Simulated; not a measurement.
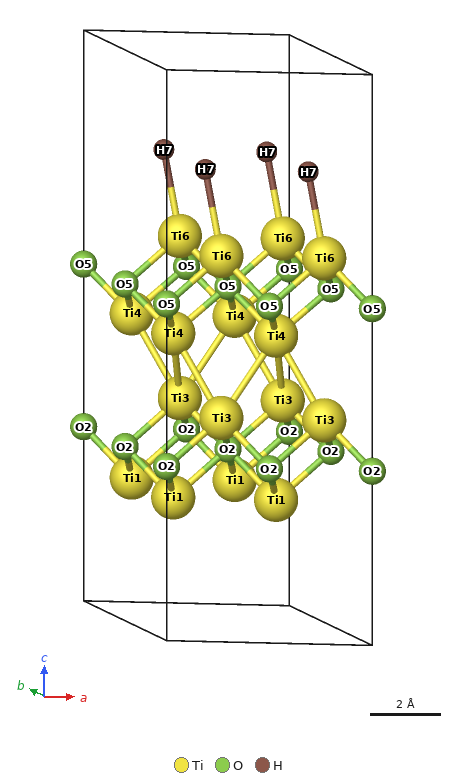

Fig. 1: The input geometry (ball-and-stick view of the 2 × 2 repeat of the cell, with the vacuum cut short, seen slightly off an axis; atoms are numbered from 1 in the order of the input).

# Single-point calculation of Ti4HO2 (part 1 of 3)

Ti4HO2 (slab, 7 atoms in the cell), computed with DFT PBE, scalar-relativistic, plane waves, PAW, spin-polarised.

The structure derives from an entry of the Crystallography Open Database. Figures and captions count atoms from 1; the log counts them from 0 in places.

Input
```yaml
crystal:
  lattice:
    - [2.9790013127, 0.0, 0.0]
    - [-1.4895006564, 2.5798908147, 0.0]
    - [0.0, 0.0, 24.3283307258]
  atoms:
    - { symbol: Ti, position: [0.3333333333, 0.6666666667, 0.1644173637] }
    - { symbol: O, position: [0.0, 0.0, 0.2169858379] }
    - { symbol: Ti, position: [0.6666666667, 0.3333333333, 0.2695543123] }
    - { symbol: Ti, position: [0.3333333333, 0.6666666667, 0.3629877671] }
    - { symbol: O, position: [0.0, 0.0, 0.4136432573] }
    - { symbol: Ti, position: [0.6666666667, 0.3333333333, 0.4656435681] }
    - { symbol: H, position: [1.5555555556, -0.5555555556, 0.5671712902], spin: 1.0 }
basis:
  ecutwfc: 420
kpoints:
  mp_grid: { grid: [9, 9, 1] }
hamiltonian:
  xc: pbe
scf:
  occupations: { method: gaussian, width: 0.1 }
output:
  forces: true
  eigenvalues: true
  populations: true
  write_density: true
  write_potential: true
  elf: true
  volumetric_format: npy
magnetization:
  spin_polarized: true
efield:
  axis: 3
  dipole_correction: true
  ramp_width: 0.04
```

Run on 2 threads of Intel Xeon (Granite Rapids), 32 GiB of memory available, shared host.

Launched with:
```bash
dft run input.yaml --threads 2 --pin off --max-ram 6144MiB --backend cpu --events-out ev --progress --plain --runs-dir out
```

Log
```
Engine: dft, x86_64-unknown-linux-gnu
Pseudopotentials: kind: paw
Pseudopotential: Ti, paw, valence charge 12, recommended cutoff 420 eV (normal), Ti.paw
Pseudopotential: O, paw, valence charge 6, recommended cutoff 420 eV (normal), O.paw
Pseudopotential: H, paw, valence charge 1, recommended cutoff 420 eV (normal), H.paw
Functional definition: PBE
  parameter kappa = 0.804
  parameter beta = 0.06672455060314922
  exchange = pbe_x(kappa = kappa, mu = beta*pi^2/3)
  correlation = pbe_c(beta = beta)
Crystal: 7 atoms, lattice volume = 186.975 Å³
Basis set: ecut = 420 eV, 3597 PW (Γ), exchange–correlation on 40×40×360 points (8 copies of the dense FFT grid, shifted against one another)
Bands: 38, of which v1, the nominal top of the filled ones, is band 31 counted from 1 (30 counted from 0)
Symmetry: 2 space group operations
k-points: 25 of 81 (time reversal used)
Non-local potential: Ti, projectors of the file, l = 0: 3, l = 1: 2, l = 2: 3, l = 3: 1
Non-local potential: O, projectors of the file, l = 0: 2, l = 1: 2, l = 2: 1
Non-local potential: H, projectors of the file, l = 0: 2, l = 1: 1
PAW form: soft (Blöchl's): semilocal exchange-correlation on the pseudo side does not see the compensation charge
PAW one-centre angular grid: Ti, 590 points (default); XC on 64 Gauss nodes
PAW one-centre angular grid: O, 110 points (default); XC on 64 Gauss nodes
PAW one-centre angular grid: H, 110 points (default); XC on 64 Gauss nodes
Initial density: superposition of atomic densities (neutral atoms: chi_scale 0, normalization atom)
Starting moments: Σ|m| = 1 μB on 1 of 7 sites
Initial wavefunctions: pseudopotential atomic-orbital guess
Functional: x = pbe(κ = 0.804, μ = 0.2195149727645171), c = pbe(β = 0.06672455060314922)
```

The PBE single point behind this (7 atoms in its input) took 28 s (wall time) on 2 threads of Intel Xeon 6975P-C (Granite Rapids). The machine was shared, so the time is rough. The program was a development build.
